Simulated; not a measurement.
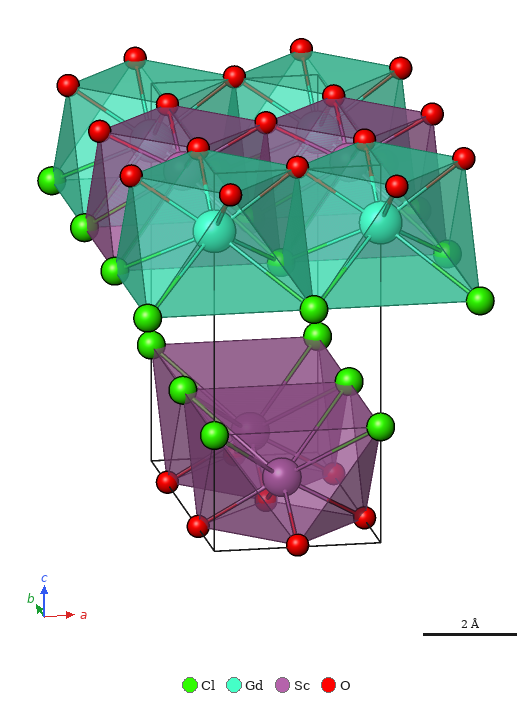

**Figure 1.** The structure (polyhedral view of the cell of the calculation, seen slightly off an axis; polyhedra are completed across the faces of the cell). An atom can appear more than once, as a periodic image.

**Run report: GdSc₃Cl₄O₄, single-point calculation (part 1 of 2)**

- system: GdSc₃Cl₄O₄ (Pmm2, 12 atoms in the cell)
- method: DFT, PBEsol, plane waves, PAW, spin-polarised

The structure derives from a Materials Project entry. Figures and captions count atoms from 1; the log counts them from 0 in places.

### Input
```yaml
crystal:
  lattice:
    - [3.642407101, 0.0, 0.0]
    - [0.0, 7.2715648111, 0.0]
    - [0.0, 0.0, 8.447879708]
  atoms:
    - { symbol: Cl, position: [0.0, 0.0, 0.3066660872] }
    - { symbol: Cl, position: [0.0, 0.5, 0.306785162] }
    - { symbol: Cl, position: [0.5, 0.7403129672, 0.6910392896] }
    - { symbol: Cl, position: [0.5, 0.2596870328, 0.6910392896] }
    - { symbol: Gd, position: [0.0, 0.0, 0.8475569602], spin: 7.4 }
    - { symbol: Sc, position: [0.0, 0.5, 0.8874724073] }
    - { symbol: Sc, position: [0.5, 0.7514828634, 0.125419611] }
    - { symbol: Sc, position: [0.5, 0.2485171366, 0.125419611] }
    - { symbol: O, position: [0.5, 0.0, 1.0053084744] }
    - { symbol: O, position: [0.5, 0.5, 1.0036219261] }
    - { symbol: O, position: [0.0, 0.7443768722, 1.0048350908] }
    - { symbol: O, position: [0.0, 0.2556231278, 1.0048350908] }
basis:
  ecutwfc: 420
kpoints:
  mp_grid: { grid: [6, 4, 4] }
hamiltonian:
  xc: pbesol
scf:
  occupations: { method: cold, width: 0.005 }
  lower_state_search: "off"
output:
  forces: true
  eigenvalues: true
  stress: true
magnetization:
  spin_polarized: true
```

Launch command:
```bash
dft run input.yaml --threads 8 --pin off --max-ram 14336MiB --backend cpu --events-out ev --progress --plain --runs-dir out
```

### Log
```
Engine: dft, aarch64-unknown-linux-gnu
Pseudopotentials: kind: paw
Pseudopotential: Cl, paw, valence charge 7, recommended cutoff 420 eV (normal), Cl.paw
Pseudopotential: Gd, paw, valence charge 18, recommended cutoff 420 eV (normal), Gd.paw
Pseudopotential: Sc, paw, valence charge 11, recommended cutoff 420 eV (normal), Sc.paw
Pseudopotential: O, paw, valence charge 6, recommended cutoff 420 eV (normal), O.paw
Functional definition: PBEsol
  exchange = pbesol_x
  correlation = pbesol_c
Crystal: 12 atoms, lattice volume = 223.751 Å³
Basis set: ecut = 420 eV, 4373 PW (Γ), exchange–correlation on 50×100×120 points (8 copies of the dense FFT grid, shifted against one another)
Bands: 68, of which v1, the nominal top of the filled ones, is band 52 counted from 1 (51 counted from 0)
Symmetry: 4 space group operations
Space group: Pmm2 (ITA 25), of the structure as read, at distance tolerance 6.1e-5 Å
Magnetic group: BNS 25.57 (UNI 155), of the structure as read, at distance tolerance 6.1e-5 Å
k-points: 36 of 96 (time reversal used)
Non-local potential: Cl, projectors of the file, l = 0: 2, l = 1: 2, l = 2: 2
Non-local potential: Gd, projectors of the file, l = 0: 3, l = 1: 2, l = 2: 2, l = 3: 3
Non-local potential: Sc, projectors of the file, l = 0: 3, l = 1: 2, l = 2: 3, l = 3: 1
Non-local potential: O, projectors of the file, l = 0: 2, l = 1: 2, l = 2: 1
PAW form: soft (Blöchl's): semilocal exchange-correlation on the pseudo side does not see the compensation charge
PAW frozen core: Cl, regenerated for the run's functional, and the local potential with it (the file was generated under x = pbe(κ = 0.804, μ = 0.2195149727645171), c = pbe(β = 0.06672455060314922))
PAW frozen core: Gd, regenerated for the run's functional, and the local potential with it (the file was generated under x = pbe(κ = 0.804, μ = 0.2195149727645171), c = pbe(β = 0.06672455060314922))
PAW frozen core: Sc, regenerated for the run's functional, and the local potential with it (the file was generated under x = pbe(κ = 0.804, μ = 0.2195149727645171), c = pbe(β = 0.06672455060314922))
PAW frozen core: O, regenerated for the run's functional, and the local potential with it (the file was generated under x = pbe(κ = 0.804, μ = 0.2195149727645171), c = pbe(β = 0.06672455060314922))
PAW one-centre angular grid: Cl, 110 points (default); XC on 64 Gauss nodes
PAW one-centre angular grid: Gd, 590 points (default); XC on 64 Gauss nodes
PAW one-centre angular grid: Sc, 590 points (default); XC on 64 Gauss nodes
PAW one-centre angular grid: O, 110 points (default); XC on 64 Gauss nodes
Initial density: superposition of atomic densities (chi_scale 0.1, normalization cell, long waves kept (reshape's long-wave potential 0.34 eV rms))
Starting moments: Σ|m| = 7.4 μB on 1 of 12 sites
Initial wavefunctions: pseudopotential atomic-orbital guess
Functional: x = pbesol(κ = 0.804, μ = 0.12345679012345678), c = pbesol(β = 0.046)
SCF iter   1: F=—  HF=-22117.266349 eV  |F-HF|=—  |Δ(HF+E_count)|=         —  Δρ=3.41e-1 (↑1.19e-1 ↓3.41e-1)  dr2=9.05e2  dr2_m=3.06e1  M=0.395 μB ∫|m|=1.376 μB  β_m=0.02  ethr=3.10e-3  ⟨swp⟩=6.2  Hψ=18792  notcnv=0  defer=45
Mixer restart at iter 1: flushing history
preconditioner: auto → Kerker (q_TF=auto, 2.397 Å⁻¹)  [metal: Δε(μ)=0.001 eV  Ē_g=9.266 eV  σ=0.005 eV  W_gap=0.13  n_scr=52 (ndim 8)  ℏωp=20.9 eV  f_vac=0.101  D(μ)=23.70/eV (n_scr^D=312)]
spin=Collinear: Kerker preconditioning applied to the charge; magnetization (m = ρ↑ − ρ↓) channel mixes plain (no charge-response kernel on spin).
SCF iter   2: F=—  HF=-22101.590751 eV  |F-HF|=—  |Δ(HF+E_count)|=    1.57e1  S|Δr|=    0.00e0  Δρ=3.28e-1 (↑1.13e-1 ↓3.28e-1)  dr2=8.51e2  dr2_m=2.88e1  M=0.400 μB ∫|m|=1.234 μB  β_m=0.02  ethr=3.10e-3  ⟨swp⟩=2.3  Hψ=8856  notcnv=0  defer=450
Mixer restart at iter 2: flushing history
SCF iter   3: F=—  HF=-22087.541707 eV  |F-HF|=—  |Δ(HF+E_count)|=    1.40e1  S|Δr|=    0.00e0  Δρ=3.13e-1 (↑1.07e-1 ↓3.13e-1)  dr2=7.93e2  dr2_m=2.67e1  M=0.447 μB ∫|m|=1.157 μB  β_m=0.03  ethr=3.10e-3  ⟨swp⟩=2.1  Hψ=8438  notcnv=0  defer=708
Mixer restart at iter 3: flushing history
SCF iter   4: F=—  HF=-22078.322751 eV  |F-HF|=—  |Δ(HF+E_count)|=    9.22e0  S|Δr|=    0.00e0  Δρ=8.77e-2 (↑8.77e-2 ↓8.15e-2)  dr2=5.32e1  dr2_m=1.22e1  M=6.421 μB ∫|m|=6.602 μB  β_m=1.00  ethr=3.10e-3  ⟨swp⟩=3.0  Hψ=8166  notcnv=0  defer=743
SCF iter   5: F=—  HF=-22086.102447 eV  |F-HF|=—  |Δ(HF+E_count)|=    7.78e0  S|Δr|=    0.00e0  Δρ=3.67e-1 (↑6.60e-2 ↓3.67e-1)  dr2=7.62e2  dr2_m=5.34e1  M=0.350 μB ∫|m|=0.782 μB  β_m=0.02  ethr=3.10e-3  ⟨swp⟩=3.5  Hψ=11515  notcnv=0  defer=634
Mixer restart at iter 5: flushing history
SCF iter   6: F=—  HF=-22074.150051 eV  |F-HF|=—  |Δ(HF+E_count)|=    1.20e1  S|Δr|=    0.00e0  Δρ=6.20e-2 (↑4.16e-2 ↓6.20e-2)  dr2=7.22e1  dr2_m=5.66e-1  M=5.816 μB ∫|m|=5.819 μB  β_m=0.44  ethr=3.10e-3  ⟨swp⟩=3.4  Hψ=8263  notcnv=0  defer=798
Mixer restart at iter 6: flushing history
SCF iter   7: F=—  HF=-22075.142810 eV  |F-HF|=—  |Δ(HF+E_count)|=   9.93e-1  S|Δr|=    0.00e0  Δρ=7.08e-2 (↑3.96e-2 ↓7.08e-2)  dr2=1.23e1  dr2_m=5.64e0  M=7.000 μB ∫|m|=7.062 μB  β_m=0.27  ethr=3.10e-3  ⟨swp⟩=3.2  Hψ=10211  notcnv=0  defer=650
Mixer restart at iter 7: flushing history
SCF iter   8: F=—  HF=-22074.267704 eV  |F-HF|=—  |Δ(HF+E_count)|=   8.75e-1  S|Δr|=    0.00e0  Δρ=5.50e-2 (↑3.01e-2 ↓5.50e-2)  dr2=1.10e1  dr2_m=3.18e0  M=7.000 μB ∫|m|=7.051 μB  β_m=0.46  ethr=3.10e-3  ⟨swp⟩=2.3  Hψ=6376  notcnv=0  defer=590
Mixer restart at iter 8: flushing history
SCF iter   9: F=—  HF=-22073.443059 eV  |F-HF|=—  |Δ(HF+E_count)|=   8.25e-1  S|Δr|=    0.00e0  Δρ=3.45e-2 (↑1.90e-2 ↓3.45e-2)  dr2=9.42e0  dr2_m=1.03e0  M=7.000 μB ∫|m|=7.030 μB  β_m=0.86  ethr=3.10e-3  ⟨swp⟩=2.2  Hψ=5946  notcnv=0  defer=591
Mixer restart at iter 9: flushing history
SCF iter  10: F=—  HF=-22073.290737 eV  |F-HF|=—  |Δ(HF+E_count)|=   1.52e-1  S|Δr|=    0.00e0  Δρ=1.37e-2 (↑1.13e-2 ↓1.37e-2)  dr2=7.39e0  dr2_m=3.30e-2  M=7.000 μB ∫|m|=7.012 μB  β_m=0.30  ethr=3.10e-3  ⟨swp⟩=2.3  Hψ=6494  notcnv=0  defer=592
Mixer restart at iter 10: flushing history
spin-set hold released at iteration 10 (site moments contracting): the magnetisation degrees of freedom join the quasi-Newton model from the next iteration; the mixer history was flushed
SCF iter  11: F=—  HF=-22074.146395 eV  |F-HF|=—  |Δ(HF+E_count)|=   8.56e-1  S|Δr|=    0.00e0  Δρ=1.13e-2 (↑9.30e-3 ↓1.13e-2)  dr2=5.63e0  dr2_m=2.51e-2  M=7.000 μB ∫|m|=7.013 μB  β_m=0.65  ethr=3.10e-3  ⟨swp⟩=1.5  Hψ=5468  notcnv=0  defer=595
SCF iter  12: F=—  HF=-22074.346437 eV  |F-HF|=—  |Δ(HF+E_count)|=   2.00e-1  S|Δr|=    0.00e0  Δρ=4.67e-3 (↑4.67e-3 ↓4.19e-3)  dr2=1.62e0  dr2_m=8.99e-4  M=7.000 μB ∫|m|=7.031 μB  β_m=0.82  ethr=3.10e-3  ⟨swp⟩=3.1  Hψ=8324  notcnv=0  defer=599
SCF iter  13: F=—  HF=-22074.167899 eV  |F-HF|=—  |Δ(HF+E_count)|=   1.79e-1  S|Δr|=    0.00e0  Δρ=3.64e-3 (↑3.64e-3 ↓3.42e-3)  dr2=9.28e-1  dr2_m=3.47e-4  M=7.000 μB ∫|m|=7.021 μB  β_m=0.83  ethr=1.57e-3  ⟨swp⟩=2.6  Hψ=6901  notcnv=0  defer=592
SCF iter  14: F=—  HF=-22073.984712 eV  |F-HF|=—  |Δ(HF+E_count)|=   1.83e-1  S|Δr|=    0.00e0  Δρ=2.80e-3 (↑2.51e-3 ↓2.80e-3)  dr2=1.76e-1  dr2_m=3.22e-4  M=7.000 μB ∫|m|=7.035 μB  β_m=0.77  ethr=9.01e-4  ⟨swp⟩=3.8  Hψ=8533  notcnv=0  defer=581
SCF iter  15: F=—  HF=-22073.921821 eV  |F-HF|=—  |Δ(HF+E_count)|=   6.29e-2  S|Δr|=    0.00e0  Δρ=1.26e-3 (↑1.26e-3 ↓1.14e-3)  dr2=2.87e-2  dr2_m=7.62e-5  M=7.000 μB ∫|m|=7.023 μB  β_m=0.85  ethr=1.71e-4  ⟨swp⟩=3.3  Hψ=10102  notcnv=0  defer=595
SCF iter  16: F=—  HF=-22073.923825 eV  |F-HF|=—  |Δ(HF+E_count)|=   2.00e-3  S|Δr|=    0.00e0  Δρ=8.98e-4 (↑8.98e-4 ↓8.70e-4)  dr2=8.03e-3  dr2_m=1.53e-5  M=7.000 μB ∫|m|=7.024 μB  β_m=0.77  ethr=2.78e-5  ⟨swp⟩=3.2  Hψ=7953  notcnv=0  defer=595
SCF iter  17: F=—  HF=-22073.923818 eV  |F-HF|=—  |Δ(HF+E_count)|=   7.03e-6  S|Δr|=    0.00e0  Δρ=3.41e-4 (↑3.41e-4 ↓3.11e-4)  dr2=2.80e-3  dr2_m=2.14e-6  M=7.000 μB ∫|m|=7.025 μB  β_m=0.89  ethr=7.79e-6  ⟨swp⟩=3.6  Hψ=8871  notcnv=0  defer=591
SCF iter  18: F=—  HF=-22073.924108 eV  |F-HF|=—  |Δ(HF+E_count)|=   2.90e-4  S|Δr|=    0.00e0  Δρ=1.42e-4 (↑1.41e-4 ↓1.42e-4)  dr2=5.74e-4  dr2_m=6.94e-7  M=7.000 μB ∫|m|=7.025 μB  β_m=0.89  ethr=2.72e-6  ⟨swp⟩=3.4  Hψ=7082  notcnv=0  defer=591
SCF iter  19: F=—  HF=-22073.924113 eV  |F-HF|=—  |Δ(HF+E_count)|=   5.10e-6  S|Δr|=    0.00e0  Δρ=9.77e-5 (↑9.41e-5 ↓9.77e-5)  dr2=1.73e-4  dr2_m=1.02e-7  M=7.000 μB ∫|m|=7.025 μB  β_m=0.91  ethr=5.57e-7  ⟨swp⟩=2.4  Hψ=7350  notcnv=0  defer=591
SCF iter  20: F=—  HF=-22073.924107 eV  |F-HF|=—  |Δ(HF+E_count)|=   5.72e-6  S|Δr|=    0.00e0  Δρ=7.37e-5 (↑7.19e-5 ↓7.37e-5)  dr2=9.80e-5  dr2_m=5.97e-8  M=7.000 μB ∫|m|=7.025 μB  β_m=0.91  ethr=1.68e-7  ⟨swp⟩=2.2  Hψ=7175  notcnv=0  defer=591
SCF iter  21: F=—  HF=-22073.923653 eV  |F-HF|=—  |Δ(HF+E_count)|=   4.54e-4  S|Δr|=    0.00e0  Δρ=2.77e-5 (↑2.75e-5 ↓2.77e-5)  dr2=3.44e-5  dr2_m=7.91e-9  M=7.000 μB ∫|m|=7.025 μB  β_m=0.93  ethr=9.51e-8  ⟨swp⟩=2.0  Hψ=7864  notcnv=0  defer=591
SCF iter  22: F=—  HF=-22073.923650 eV  |F-HF|=—  |Δ(HF+E_count)|=   3.15e-6  S|Δr|=    0.00e0  Δρ=1.34e-5 (↑1.30e-5 ↓1.34e-5)  dr2=1.39e-5  dr2_m=2.34e-8  M=7.000 μB ∫|m|=7.025 μB  β_m=0.96  ethr=3.34e-8  ⟨swp⟩=2.0  Hψ=6297  notcnv=0  defer=591
SCF iter  23: F=—  HF=-22073.923647 eV  |F-HF|=—  |Δ(HF+E_count)|=   3.07e-6  S|Δr|=    0.00e0  Δρ=8.53e-6 (↑8.53e-6 ↓8.08e-6)  dr2=1.85e-6  dr2_m=6.99e-9  M=7.000 μB ∫|m|=7.025 μB  β_m=0.93  ethr=1.35e-8  ⟨swp⟩=2.0  Hψ=8049  notcnv=0  defer=591
SCF iter  24: F=—  HF=-22073.923646 eV  |F-HF|=—  |Δ(HF+E_count)|=   3.85e-7  S|Δr|=    0.00e0  Δρ=7.30e-6 (↑7.30e-6 ↓7.10e-6)  dr2=7.98e-7  dr2_m=1.02e-9  M=7.000 μB ∫|m|=7.025 μB  β_m=0.88  ethr=1.80e-9  ⟨swp⟩=2.0  Hψ=8049  notcnv=0  defer=591
SCF iter  25: F=—  HF=-22073.923646 eV  |F-HF|=—  |Δ(HF+E_count)|=   3.32e-8  S|Δr|=    0.00e0  Δρ=5.81e-6 (↑5.74e-6 ↓5.81e-6)  dr2=3.73e-7  dr2_m=9.19e-11  M=7.000 μB ∫|m|=7.025 μB  β_m=0.80  ethr=7.75e-10  ⟨swp⟩=2.0  Hψ=7073  notcnv=0  defer=591
SCF iter  26: F=-22073.923646 eV  HF=-22073.923646 eV  |F-HF|=9.11e-9  |Δ(HF+E_count)|=  4.15e-10  S|Δr|=    0.00e0  Δρ=1.20e-6 (↑1.20e-6 ↓1.09e-6)  dr2=1.59e-8  dr2_m=8.15e-11  M=7.000 μB ∫|m|=7.025 μB  ethr=9.71e-11  ⟨swp⟩=11.8  Hψ=25143  notcnv=0
SCF 1 converged in 26 iterations: F = -22073.923646 eV  dr2 = 1.59e-8
  greatest PAW one-centre occupation: 0.999 electrons in one spin orbital (limit 2), on the Gd atom at site 4 (counted from 0), in its partial waves of l = 0
```

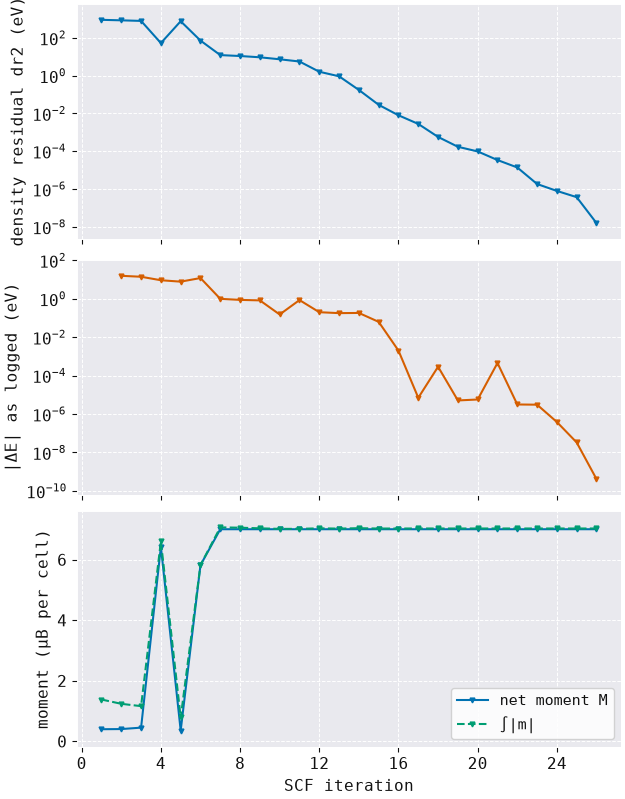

**Figure 2.** Convergence of the self-consistent field: density residual dr2, size of the energy change and magnetic moment against the SCF iteration. The residual comes down, with one marked jump up, by a factor of about 15, at step 5. The net moment goes from 0.4 to 7.0 μB per cell.

Run time: the run behind this (12 atoms in its input) took 30 s of wall time on 8 threads of Arm Neoverse V2, with a peak memory of 1.3 GiB. The host was shared, and the program was a development build.
